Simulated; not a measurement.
# The crystal structure of TiSe

TiSe (space group P6₃/mmc, No. 194); a = 3.330 Å and c = 6.686 Å. This is the relaxed structure, by LDA.

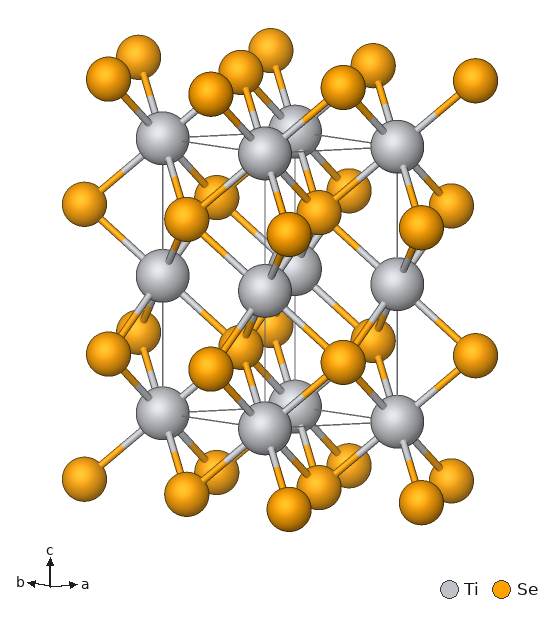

Thin lines mark the conventional cell. Atoms beyond the cell are drawn where they complete the neighbours of those inside.

## Questions

1. How many Se atoms surround each Ti, and how are they arranged?
2. And seen from Se: to which atoms is it bound?
3. Which formula do these two numbers give?

## Answers

1. Six Se, at the corners of a distorted octahedron, 2.55 Å away.
2. To six Ti.
3. Each Ti has 6 bonds to Se and each Se has 6 to Ti, so there is 6/6 = 1 Se for each Ti: TiSe.

Cost of the run (cell relaxation, LDA, TiSe, 4 atoms, k-mesh 12×12×6, cutoff 420 eV): 23 s of wall time on 4 threads of Arm Neoverse V1, shared host.
